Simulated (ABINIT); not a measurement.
# The band structure of RuP₂

RuP₂ (space group Pnnm, No. 58); a = 5.117 Å, b = 5.891 Å and c = 2.871 Å. These bands were computed with LDA in ABINIT (a plane-wave cutoff of 1088 eV). Dots are the computed points. Zero is the top of the valence band.

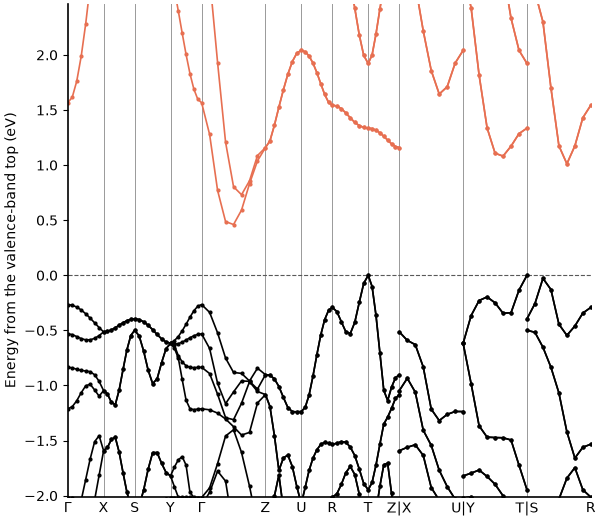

On the lines shown, the highest filled state is at T, the lowest empty one between Z and Γ (about 50 % of the way from Z). That makes an indirect gap of 0.46 eV. Vertical transitions start at 1.24 eV, between Γ and Z (about 38 % of the way from Γ). Gaps from LDA tend to fall short of measured ones, often by a third or more. The run leaves out spin–orbit coupling, which splits some of these bands by up to a few tenths of an eV.

| point | highest filled (eV) | lowest empty (eV) | difference (eV) |
| --- | --- | --- | --- |
| Γ | −0.27 | 1.57 | 1.83 |
| X | −0.51 | 3.81 | 4.33 |
| S | −0.40 | 2.62 | 3.02 |
| Y | −0.62 | 2.77 | 3.39 |
| Z | −0.90 | 1.16 | 2.06 |
| U | −1.24 | 2.04 | 3.28 |
| R | −0.29 | 1.54 | 1.84 |
| T | 0.00 | 1.34 | 1.34 |

Some of these levels lie outside the frame of the plot.

Measured cost of this study's runs, whether or not they are used above (ABINIT, LDA, P2Ru, 6 atoms, cutoff 40 Ha), all on 16 MPI ranks of Arm Neoverse V2, shared host:

| run | k-mesh | wall time |
| --- | --- | --- |
| SCF | 4×4×8 | 28 s |
| bands | – | 37 s |

Each time is that of one step. Some steps read the files of earlier runs, which need not all be listed here.
